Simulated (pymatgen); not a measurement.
# Sr₃Mn₂O₇ seen with X-rays and with neutrons

Sr₃Mn₂O₇ in the tetragonal space group I4/mmm, with a = 3.880 Å and c = 20.279 Å (computed by DFT). Both patterns were computed from this one structure by kinematic theory, for Ag Kα radiation (0.5609 Å) and neutrons of 1 Å (nuclear scattering alone). The axis d doesn’t depend on the wavelength, so lines of the same planes stand at the same place.

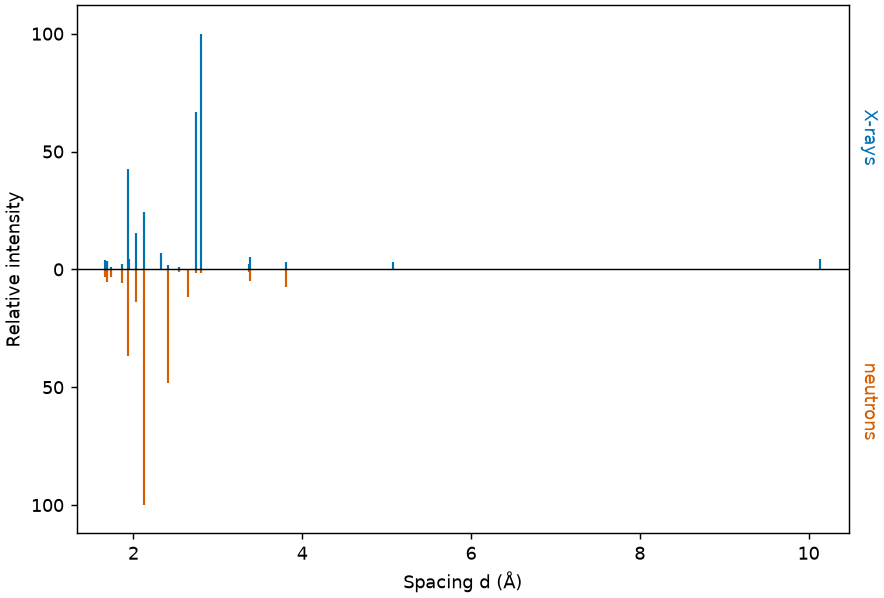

In the range that both cover, (105) (d = 2.804 Å) is the strongest line with X-rays and (116) (d = 2.130 Å) with neutrons. (116) goes from 25 % with X-rays to 100 % with neutrons. (105) goes from 100 % with X-rays to 2 % with neutrons. X-rays scatter from electrons, so Sr with 38 of them outweighs O with 8, and the atoms' scattering falls off towards small d. Neutrons scatter from nuclei, without such a fall-off, and with scattering lengths that have nothing to do with the number of electrons: 7.0 fm for Sr, −3.7 fm for Mn and 5.8 fm for O. The negative sign of Mn means a phase opposite to that of the other nuclei. The X-ray pattern was computed with B factors of 1.0 to 1.8 Å², the neutron pattern with the atoms at rest. Both patterns are scaled to their strongest line in the range shown; lines under about 1 % are missing. Whether Sr₃Mn₂O₇ takes this structure at room conditions isn't tested here.

Wall times of the underlying runs (pymatgen, Sr3Mn2O7), all on 1 thread of Arm Neoverse V1, shared host:

| run | wall time |
| --- | --- |
| X-ray powder pattern | 1.5 s |
| neutron powder pattern | 1.4 s |
